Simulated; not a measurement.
# X-ray emission from the valence band of TiAg

TiAg (space group P4/nmm, No. 129); a = 2.904 Å and c = 8.133 Å. Calculated with the LDA functional (a plane-wave cutoff of 420 eV and 12 × 12 × 4 k-points); the density of states was taken on 16 × 16 × 6 k-points. Each emission line was made from the density of states around the emitting atom, broadened by 0.8 eV (Gaussian, full width) and by the core hole's lifetime, without transition matrix elements; energies count from the Fermi level, not from the core level.

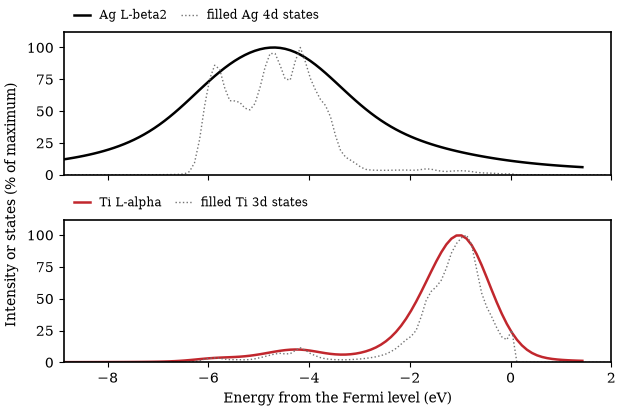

Maxima of at least 15 % of a line's height: Ag L-beta2 at −4.7 eV; Ti L-alpha at −1.0 eV. Each line shows only some of the states around its own atom: Ag L-beta2 the d states of Ag; Ti L-alpha the d states of Ti.

LDA puts filled localised shells such as Ag 4d too close to the Fermi level. The structure is taken as given: this run doesn't tell whether it is the form that the compound takes at room conditions.

Measured cost: 7.4 s on 4 threads of Arm Neoverse V2, shared host (SCF, states at listed k-points, bands and DOS, LDA, TiAg, 4 atoms, k-mesh 12×12×4, cutoff 420 eV, dense mesh 16×16×6).
